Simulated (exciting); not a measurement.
# Ba L₃-edge absorption of Ba2ZrO4, all-electron BSE, part 2 of 2

Wanted: the near-edge spectrum and the bound core excitons at the Ba L₃ edge of Ba2ZrO4.

exciting sodium; X-ray absorption, core-level Bethe-Salpeter equation, exchange and statically screened direct term, Tamm-Dancoff, all-electron LAPW+lo LDA.

So far. Step 5 (Independent particles): Maxima (height): 5.6 eV (0.74) and 21.5 eV (0.38). Against the singlet run the r.m.s. difference is 65 %. Moving the earlier curve by +4.0 eV leaves 21 %. The highest maximum lies at 5.6 eV (0.74), against 1.5 eV (1.00). Step 6 (Exchange alone): Maxima (height): 5.6 eV (0.74) and 21.5 eV (0.38). The spectrum is that of the independent-particle run within 1 %.

## (7) Ground state with other settings

Level of this step: all-electron LAPW+lo DFT, LDA, ZORA valence, Dirac core, self-consistent field (exciting).

In this try the input is made faulty on purpose, to show what that does.

input.xml reads:

```
<input>
  <title>Ba2ZrO4</title>
  <structure speciespath="." autormt="false" epslat="1.0e-5">
    <crystal>
      <basevect>-3.9726767448 3.9726767448 12.8378544253</basevect>
      <basevect>3.9726767448 -3.9726767448 12.8378544253</basevect>
      <basevect>3.9726767448 3.9726767448 -12.8378544253</basevect>
    </crystal>
    <species speciesfile="Ba.xml" rmt="2.457">
      <atom coord="0.6476000000 0.6476000000 0.0000000000"/>
      <atom coord="0.3524000000 0.3524000000 0.0000000000"/>
    </species>
    <species speciesfile="Zr.xml" rmt="2.234">
      <atom coord="0.0000000000 0.0000000000 0.0000000000"/>
    </species>
    <species speciesfile="O.xml" rmt="1.620">
      <atom coord="0.0000000000 0.5000000000 0.5000000000"/>
      <atom coord="0.5000000000 0.0000000000 0.5000000000"/>
      <atom coord="0.8280000000 0.8280000000 0.0000000000"/>
      <atom coord="0.1720000000 0.1720000000 0.0000000000"/>
    </species>
  </structure>
  <groundstate do="fromscratch" xctype="LDA_PW" ngridk="3 3 4" rgkmax="6.5" gmaxvr="14" nempty="8" swidth="0.001" maxscl="3" epsengy="1e-5"/>
</input>
```

SPECIES.xml, added lines reads:

```
<lo l="L">  <!-- L = 0, 1, 2, and 3 from Cs on -->
  <wf matchingOrder="0" trialEnergy="0.1500" searchE="false"/>
  <wf matchingOrder="1" trialEnergy="0.1500" searchE="false"/>
  <wf matchingOrder="0" trialEnergy="0.9000" searchE="false"/>
</lo>
```

Run with:

```
> OMP_NUM_THREADS=1 mpirun -n 4 exciting
```

Numbers of over 12 decimals in the logs are rounded to 6 here.

Log:

```text
EXCITING SODIUM started
********************************************************************************
* Ground-state run starting from atomic densities                              *
********************************************************************************
+ Starting initialization                                                      +
[... lattice and species ...]
 Spin treatment                             :    spin-unpolarised
 Number of Bravais lattice symmetries       :      16
 Number of crystal symmetries               :      16
 k-point grid                               :       3    3    4
 Total number of k-points                   :      14
 k-point set is reduced with crystal symmetries
 R^MT_min * |G+k|_max (rgkmax)              :       6.50000000
 Species with R^MT_min                      :       3 (O)
 Maximum |G+k| for APW functions            :       4.01234568
 Maximum |G| for potential and density      :      14.00000000
 G-vector grid sizes                        :      64    64    64
 Total number of G-vectors                  :   37497
 Maximum angular momentum used for
     APW functions                          :       8
     computing H and O matrix elements      :       8
     potential and density                  :       8
     inner part of muffin-tin               :       2
 Total nuclear charge                       :    -184.00000000
 Total electronic charge                    :     184.00000000
 Total core charge                          :     108.00000000
 Total valence charge                       :      76.00000000
 Number of empty states                     :       8
 Total number of valence states             :      47
 Maximum Hamiltonian size                   :    1029
 Maximum number of plane-waves              :     893
 Total number of local-orbitals             :     136
 Exchange-correlation type                  :       3
     Perdew-Wang, Phys. Rev. B 45, 13244 (1992)
 Smearing scheme                            :    Gaussian
 Smearing width                             :       0.00100000
 Using multisecant Broyden potential mixing
+ Ending initialization                                                        +
********************************************************************************
* Groundstate module started                                                   *
********************************************************************************
 Output level for this task is set to normal
+ Self-consistent loop started                                                 +
 Density and potential initialised from atomic data
+ SCF iteration number :    1                                                  +
 Total energy                               :    -20151.74334461
 _______________________________________________________________
[...]
Exchange energy                            :      -510.21268072
 Correlation energy                         :       -16.78695357
 DOS at Fermi energy (states/Ha/cell)       :         0.00000000
 Electron charges :
     core                                   :       108.00000000
     core leakage                           :         0.00016063
     valence                                :        76.00000000
     interstitial                           :        12.35351303
     charge in muffin-tin spheres :
                  atom     1    Ba          :        52.91550256
                  atom     2    Ba          :        52.91550256
                  atom     3    Zr          :        36.84054572
[...]
total charge in muffin-tins            :       171.64648697
     total charge                           :       184.00000000
 Estimated fundamental gap                  :         0.10208651
        valence-band maximum at   11      0.0000  0.0000  0.5000
     conduction-band minimum at    1      0.0000  0.0000  0.0000
 RMS change in effective potential (target) :  0.670650E-01  ( 0.100000E-05)
 Absolute change in total energy   (target) :   9.27101      ( 0.100000E-04)
 Charge distance                   (target) :  0.231274E-01  ( 0.100000E-04)
+ Reached self-consistent loops maximum :    3                                 +
 Total energy                               :    -20162.47105963
 _______________________________________________________________
 Fermi energy                               :         0.25274435
 Kinetic energy                             :     21368.60228386
 Coulomb energy                             :    -41004.19457081
 Exchange energy                            :      -510.09748367
 Correlation energy                         :       -16.78128901
 DOS at Fermi energy (states/Ha/cell)       :         0.00000000
 Electron charges :
     core                                   :       108.00000000
     core leakage                           :         0.00016025
     valence                                :        76.00000000
     interstitial                           :        12.53497257
     charge in muffin-tin spheres :
                  atom     1    Ba          :        52.94127755
                  atom     2    Ba          :        52.94127755
                  atom     3    Zr          :        36.94427529
[...]
atom     6     O          :         7.10641772
                  atom     7     O          :         7.10641772
     total charge in muffin-tins            :       171.46502743
     total charge                           :       184.00000000
 Estimated fundamental gap                  :         0.09393037
        valence-band maximum at   11      0.0000  0.0000  0.5000
     conduction-band minimum at    1      0.0000  0.0000  0.0000
+ Self-consistent loop stopped                                                 +
 STATE.OUT is written
********************************************************************************
* Groundstate module stopped                                                   *
********************************************************************************
 Total time spent (seconds)                 :        32.46
- CAUTION! Warnings have been written in file WARNING.OUT !                    -
| EXCITING SODIUM stopped                                                      =
```

Run time: 34 s. Hardware: 4 MPI ranks of Arm Neoverse V1, shared host.

The run stopped without converging, so none of its numbers is a property of the system.

The fault put into the input: the self-consistent loop is cut at three steps.

## (8) From independent particles to the full kernel

| level | curve passes 0.15 (eV) | highest maximum (eV) | its height |
| --- | --- | --- | --- |
| IP | 0.4 | 5.6 | 0.74 |
| RPA | 0.4 | 5.6 | 0.74 |
| singlet | -3.3 | 1.5 | 1.00 |

| E (eV) | IP | RPA | singlet |
| --- | --- | --- | --- |
| -11.0 | 0.02 | 0.02 | 0.03 |
| -10.0 | 0.02 | 0.02 | 0.03 |
| -9.0 | 0.02 | 0.02 | 0.04 |
| -8.0 | 0.02 | 0.02 | 0.04 |
| -7.0 | 0.03 | 0.03 | 0.05 |
| -6.0 | 0.03 | 0.03 | 0.07 |
| -5.0 | 0.03 | 0.03 | 0.09 |
| -4.0 | 0.04 | 0.04 | 0.12 |
| -3.0 | 0.05 | 0.05 | 0.17 |
| -2.0 | 0.07 | 0.07 | 0.27 |
| -1.0 | 0.09 | 0.09 | 0.45 |
| 0.0 | 0.13 | 0.13 | 0.72 |
| 1.0 | 0.19 | 0.19 | 0.96 |
| 2.0 | 0.28 | 0.28 | 0.97 |
| 3.0 | 0.42 | 0.42 | 0.78 |
| 4.0 | 0.59 | 0.59 | 0.60 |
| 5.0 | 0.72 | 0.72 | 0.47 |
| 6.0 | 0.74 | 0.74 | 0.39 |
| 7.0 | 0.65 | 0.65 | 0.33 |
| 8.0 | 0.55 | 0.55 | 0.28 |
| 9.0 | 0.45 | 0.45 | 0.25 |
| 10.0 | 0.37 | 0.37 | 0.24 |
| 11.0 | 0.33 | 0.33 | 0.25 |
| 12.0 | 0.32 | 0.32 | 0.26 |
| 13.0 | 0.32 | 0.32 | 0.26 |
| 14.0 | 0.32 | 0.32 | 0.26 |
| 15.0 | 0.33 | 0.33 | 0.26 |
| 16.0 | 0.33 | 0.33 | 0.27 |
| 17.0 | 0.32 | 0.32 | 0.27 |
| 18.0 | 0.33 | 0.33 | 0.28 |
| 19.0 | 0.34 | 0.34 | 0.29 |
| 20.0 | 0.36 | 0.36 | 0.29 |
| 21.0 | 0.38 | 0.38 | 0.27 |
| 22.0 | 0.38 | 0.38 | 0.24 |
| 23.0 | 0.36 | 0.36 | 0.22 |
| 24.0 | 0.34 | 0.34 | 0.20 |

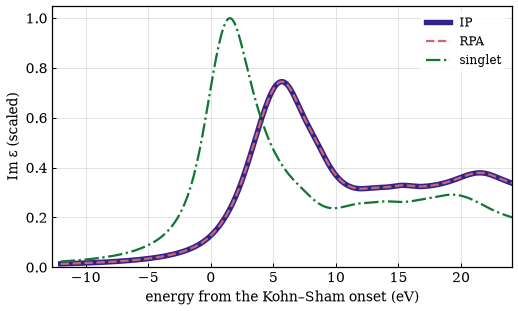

The spectrum at each level.

## (9) What came out

```yaml
absorber_and_edge: Ba L₃, atom 1
surroundings: 1 O at 2.45 Å, 4 O at 2.91 Å and 4 O at 2.99 Å (9-fold, site symmetry 4mm)
first_bright_state: -0.26 eV from the Kohn–Sham onset, on this mesh
highest_maximum: 1.5 eV
cost_of_the_bse_run: 21 min on 4 MPI ranks of Arm Neoverse V1, shared host; the last task ran on as many threads
```

**Reading.** Is a core exciton bound? Undecided on this mesh: the first bright state (over 5 % of the brightest) lies at -0.26 eV from the Kohn–Sham onset and at -0.60 eV from the lowest bare transition of its own mesh; weaker or dark states reach down to -5.36 eV. Exchange alone changes the independent-particle spectrum by 0.0 % r.m.s. Binding energies aren't converged on 12 k points, and fine structure above the first lines is partly noise of the mesh. The kernel cutoff is low for a compact core orbital, so the effect of exchange is a lower bound. The zero comes from the unshifted 3×3×4 ground-state mesh; it is exact only where the band minimum lies on that mesh. The conduction states carry no spin here, so the exchange coupling to the spinor core hole is only partly held. This core level is treated alone, with no coupling to its spin–orbit partner. The Kohn–Sham onset, 5151 eV, is no photon energy (tabulated edge of the element: 5247 eV): the scale needs a rigid shift. No quasiparticle correction widens the gap or stretches the bands. Vibrations and energy-dependent lifetimes are left out. The structure is a published determination, not relaxed.

[Banner, clock and machine lines of the logs are left out without a mark of their own.]

[Logs are printed without paths, hosts, clocks, repeated set-up lines and the standing remarks that a program may print on its own settings, such as how far it seeks lower states.]

[Hosts, paths, dates, database ids (printed as entryN), source tags and the programs' standing remarks are cut or masked in the printed files.]
